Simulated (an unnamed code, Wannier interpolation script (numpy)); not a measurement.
# CoH: Hall response under strain, part 2 of 2

How sensitive is the Hall response of CoH to the lattice?

unnamed code; PBEsol, plane waves, spinors with spin–orbit coupling; Wannier interpolation.

So far. Step 4 (Sums over the zone): On the meshes from coarse to fine the spin Hall component z:xy at 200 K reads 142, 117 and 117 (hbar/e) S/cm. The last step changes it by under 1 %. Step 5 (Self-consistent run, the unnamed code): The run ends ferromagnetic, in the typed pattern.

## (7) Sums over the zone

Level of this step: Wannier interpolation of PBEsol plane-wave DFT on spinors with spin-orbit coupling, norm-conserving fully relativistic potentials; rigid bands, intrinsic parts; majority spin along the axis (Wannier interpolation script (numpy)).

The script again builds its own model from the overlaps and sums it.

berry.in reads:

```
seed = w
model = projections
fermi_energy = 19.46500
temperature = 200
threads = 2
electrons = 10
moments = 0.000 -0.000 1.079  -0.000 -0.000 0.449
meshes = 28 28 28  56 56 56  84 84 84
reduce_mesh = true
outer_window = 6.19 57.42
frozen_window = 6.19 22.46
subspace_iterations = 15
spread_steps = 150
start = atomic
broadening = 0.1
plane = -0.5 -0.0 -0.5  1 0 0  0 0 1
plane_points = 61
node_window = 0.2
node_mesh = 14
tight_binding_limit = true
bands_file = bands.tsv
path = 0 0 0  0.5 0 0.5  0.625 0.25 0.625  0.375 0.375 0.75  0 0 0  0.5 0.5 0.5
check_window = 1.5
```

Run with:

```bash
> python berry.py berry.in
```

Numbers of over 12 decimals in the logs are rounded to 6 here.

The program printed:

```text
Wannier interpolation of Berry-phase quantities

 bands 46, functions 20, k-points 343 (7 7 7), neighbours 8
 states in the outer window: 22 to 36; frozen: 11 to 12
 subspace: Omega_I = 12.5735 A^2 after 15 iterations; least singular value of the projections 7.66e-02; spread descent 20 steps; share on the trial orbitals 0.9960
 total spread 19.6224 A^2
   n      centre (A)                     spread (A^2)
   1    0.0000    0.0000    0.0000     1.4020
   2    0.0000    0.0000    0.0000     1.4222
   3    0.0000    0.0000    0.0000     1.8611
   4    0.0000    0.0000    0.0000     1.8866
   5    0.0000    0.0000    0.0000     1.8611
   6    0.0000    0.0000    0.0000     1.8866
[...]
sums are averaged over 16 operations of the point group (8 with time reversal)
 Fermi level of the model for 10 electrons at 200 K: 19.4522 eV (-13 meV from the typed one)

 bands on the path within 1.5 eV of the Fermi level: miss against the run's own, r.m.s. 9.2 meV, largest 65 meV (647 levels)
 model ready after 11 s

 anomalous Hall conductivity at the Fermi level (S/cm)
   mesh            T = 0: yz          zx          xy    |  T: yz          zx          xy       seconds   points summed
   28   28   28          0.0         0.0      -202.6  |         0.0         0.0      -277.4       7.4     21952
   56   56   56          0.0         0.0      -244.6  |         0.0         0.0      -255.2       6.8     20237
   84   84   84          0.0         0.0      -288.4  |         0.0         0.0      -261.9      18.4     55909
 mesh 28 28 28: spin Hall z:xy x:yz y:zx     156.5     579.6     523.7; orbital    3038.4    3115.6    3096.3; Nernst   0.000   0.000  -0.002
 mesh 56 56 56: spin Hall z:xy x:yz y:zx     151.6     572.7     510.3; orbital    3033.9    3118.6    3097.7; Nernst   0.000   0.000  -0.535
 mesh 84 84 84: spin Hall z:xy x:yz y:zx     167.3     651.2     578.0; orbital    3041.4    3133.9    3113.5; Nernst   0.000   0.000  -0.583
 without the off-diagonal position elements, mesh 56 56 56, at T:         0.0         0.0      -254.1
 largest part removed by the averaging on the shifted mesh 28 28 28 (noise of model and mesh): ahc 52, shc 28, ohc 22

 at the Fermi level, T = 200 K: states below 10.000, density of states 1.201 /eV a cell
 anomalous Nernst conductivity yz zx xy (A/(m K)):     0.000     0.000    -0.583
 plasma energies xx yy zz (eV):    6.419    6.419    6.419
 spin moment of the model (muB):    0.000    0.000    1.095
 orbital moment about the atoms (muB):   0.0000   0.0000   0.0394
 spin Hall conductivity ((hbar/e) S/cm); rows current, columns field
   x         0.0        0.0        0.0
             0.0        0.0      651.2
             0.0     -578.0        0.0
   y         0.0        0.0     -651.2
             0.0        0.0        0.0
           578.0        0.0        0.0
   z         0.0      167.3        0.0
          -167.3        0.0        0.0
             0.0        0.0        0.0
 orbital (atom-centred) Hall conductivity ((hbar/e) S/cm); rows current, columns field
   x         0.0        0.0        0.0
             0.0        0.0     3133.9
             0.0    -3113.5        0.0
   y         0.0        0.0    -3133.9
             0.0        0.0        0.0
          3113.5        0.0        0.0
   z         0.0     3041.4        0.0
         -3041.4        0.0        0.0
             0.0        0.0        0.0
[...]
curvature map on 61 x 61 points: largest |Omega| x y z (A^2)      606.0      606.0      605.5

 touching points of neighbouring bands within 0.2 eV: 5 found (4 s; the search isn't exhaustive)
    k (fractional)              lower band  E-EF (eV)  Chern number
   0.3618   0.3618   0.0000       10       0.131       -1
  -0.3456  -0.3456   0.0000       11       0.096       -1
  -0.3618  -0.3618   0.0000       10       0.131       +1
  -0.0543  -0.4301  -0.4845        9       0.126 line or unresolved
  -0.4301  -0.0543  -0.4845        9       0.126 line or unresolved

 done after 55 s
```

The job ended after 55 s (2 threads of Arm Neoverse V2, shared host; peak memory 0.49 GiB).

The model follows the run's bands within 1.5 eV of the Fermi energy to 9.2 meV r.m.s. and 65 meV at worst, inside the 50 and 400 meV that were set as limits.

On the meshes from coarse to fine the Hall conductivity along the spin axis at 200 K reads -277, -255 and -262 S/cm. The last step changes it by about 3 %, so at the Fermi energy the sum has settled for this model.

On the meshes from coarse to fine the spin Hall component z:xy at 200 K reads 156, 152 and 167 (hbar/e) S/cm. The last step changes it by about 9 %.

## (8) The other members

The remaining members follow the same steps, on meshes that follow the cell. Their meshes and the values on the three meshes of the zone sum are listed; a run whose values don't stand shows the reason.

| run | SCF mesh | Wannier mesh | finest sum | net moment (μB) | Hall value where the run is magnetic, else spin Hall, on the three meshes |
| --- | --- | --- | --- | --- | --- |
| axial strain -0.040 | 10×10×10 | 6×6×6 | 84×84×84 | 1.20 | -147, -223, -129 |
| volume strain +0.060 | 10×10×10 | 6×6×6 | 84×84×84 | 1.27 | -275, -363, -275 |
| axial strain +0.020 | 10×10×10 | 6×6×6 | 84×84×84 | 1.21 | -360, -402, -336 |

## (9) The runs together

| run | Hall conductivity along the spin axis (S/cm) | spin Hall conductivity ((hbar/e) S/cm) | miss along the path near the Fermi energy, r.m.s. (eV) | core-minutes |
| --- | --- | --- | --- | --- |
| unstrained | -275 | 117 | 0.0168 | 2.9 |
| volume strain -0.060 | -262 | 167 | 0.00921 | 4.4 |
| axial strain -0.040 | -129 | 125 | 0.00773 | 3.4 |
| volume strain +0.060 | -275 | 66 | 0.00658 | 3.4 |
| axial strain +0.020 | -336 | 119 | 0.0127 | 4.1 |

The runs together. Anomalous Hall conductivity against shift of the Fermi energy, zero at the neutral filling:

| shift of the Fermi energy (eV) | unstrained (S/cm) | volume strain -0.060 (S/cm) | axial strain -0.040 (S/cm) | volume strain +0.060 (S/cm) | axial strain +0.020 (S/cm) |
| --- | --- | --- | --- | --- | --- |
| -1.50 | -1235 | -974 | -1513 | -1584 | -1016 |
| -1.25 | -918 | -316 | -1107 | -767 | -680 |
| -1.00 | -2357 | -908 | -2479 | -2725 | -2100 |
| -0.75 | -1052 | -2224 | -1212 | -1136 | -1016 |
| -0.50 | -838 | -687 | -412 | -584 | -977 |
| -0.25 | -413 | -444 | -289 | -445 | -416 |
| 0.00 | -275 | -262 | -129 | -275 | -336 |
| 0.25 | -26 | -16.3 | 301 | -96.3 | -121 |
| 0.50 | 1292 | 1281 | 830 | 1242 | 1537 |
| 0.75 | 493 | 486 | 378 | 510 | 523 |
| 1.00 | 228 | 231 | 163 | 215 | 234 |
| 1.25 | 125 | 124 | 102 | 118 | 128 |
| 1.50 | 80.1 | 79.1 | 67.9 | 75.1 | 82.5 |

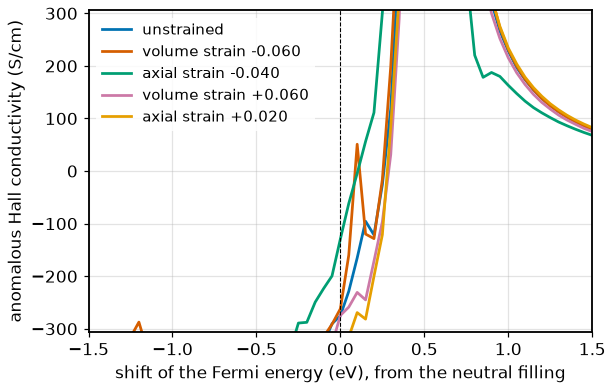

Anomalous Hall conductivity, plotted against shift of the Fermi energy.

## (10) What came out

```
Hall conductivity along the spin axis, unstrained           : -275 S/cm
Hall conductivity along the spin axis, volume strain -0.060 : -262 S/cm
Hall conductivity along the spin axis, axial strain -0.040  : -129 S/cm, in doubt
Hall conductivity along the spin axis, volume strain +0.060 : -275 S/cm, in doubt
Hall conductivity along the spin axis, axial strain +0.020  : -336 S/cm, in doubt
```

What this shows: The Hall conductivity along the spin axis spans -336 to -129, but some of these values are in doubt, so no trend is shown. Atoms moved with the cell and were not relaxed. In doubt for unstrained: the spin Hall value (on the coarsest mesh the averaging over the point group removed a part that isn't small against it). In doubt for axial strain -0.040: the Hall value (not converged in the mesh) and the spin Hall value (on the coarsest mesh the averaging over the point group removed a part that isn't small against it). In doubt for volume strain +0.060: the Hall value (not converged in the mesh) and the spin Hall value (not converged in the mesh; on the coarsest mesh the averaging over the point group removed a part that isn't small against it). In doubt for axial strain +0.020: the Hall value (not converged in the mesh) and the spin Hall value (on the coarsest mesh the averaging over the point group removed a part that isn't small against it). The net moments of the self-consistent runs, an atom, are 0.60 μB (unstrained), 0.54 μB (volume strain -0.060), 0.60 μB (axial strain -0.040), 0.63 μB (volume strain +0.060) and 0.60 μB (axial strain +0.020). The last mesh step of the sums reaches 94 S/cm, and differences under that aren't resolved. The key l_leaves_out is set in some of the runs alone, so the orbital Hall values in their logs rest on different operators. Some of the Wannier steps also ran the program's own minimisation, which adds to their cost and isn't used in the sums. Axial strain changes the main axis by the stated share at fixed volume. Only the intrinsic part is computed; wherever there are carriers, scattering adds side-jump and skew parts of either sign. The typed magnetic state was kept; it was not shown to be the lowest, and a real sample may order otherwise. The cell comes from a database of computed structures and need not be a phase that has been made.

[Logs and program files are shortened in this print: banners, set-up blocks, solver, clock and traceback lines can be left out without a mark of their own.]

[Logs are printed without paths, hosts, clocks, repeated set-up lines and the standing remarks that a program may print on its own settings, such as how far it seeks lower states.]

[Hosts, paths, dates, database ids (printed as entryN), source tags and the programs' standing remarks are cut or masked in the printed files.]

[Where a cell is said to come from a database of computed structures, the database is the Materials Project.]

[Lattice constants of own cells that a recipe calls measured were typed without a cited source.]
